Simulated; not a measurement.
# Ca on the Ge site in CaGe₂O₅: how the atoms around it move

Ca on the Ge site in CaGe₂O₅, a crystal with space group C2/c: neutral, in a supercell of 64 atoms. The atoms were relaxed with PBEsol.

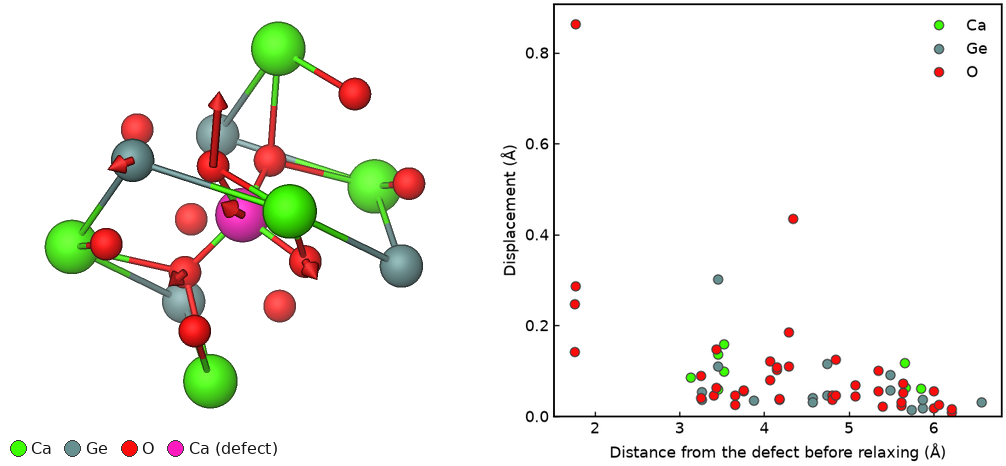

Left: the surroundings of the defect before relaxing, with arrows 2 times as long as the displacements. Right: how far each other atom moves.

The nearest neighbours of the Ca atom are four O. Their distance from it grows from 1.76 to 2.14 Å on average. They don't all do so alike: afterwards they lie between 2.06 and 2.23 Å away. Ca itself leaves the site's centre by 0.35 Å. The largest displacement of another atom is 0.86 Å; beyond 3.7 Å, half the shortest distance between a defect and its periodic image, no atom moves by more than 0.44 Å.

Run time: 2.8 min on 4 threads of Arm Neoverse V2, shared host (relaxation of atoms, PBEsol, Ca9Ge15O40, 64 atoms, k-mesh 1×1×1, cutoff 420 eV).
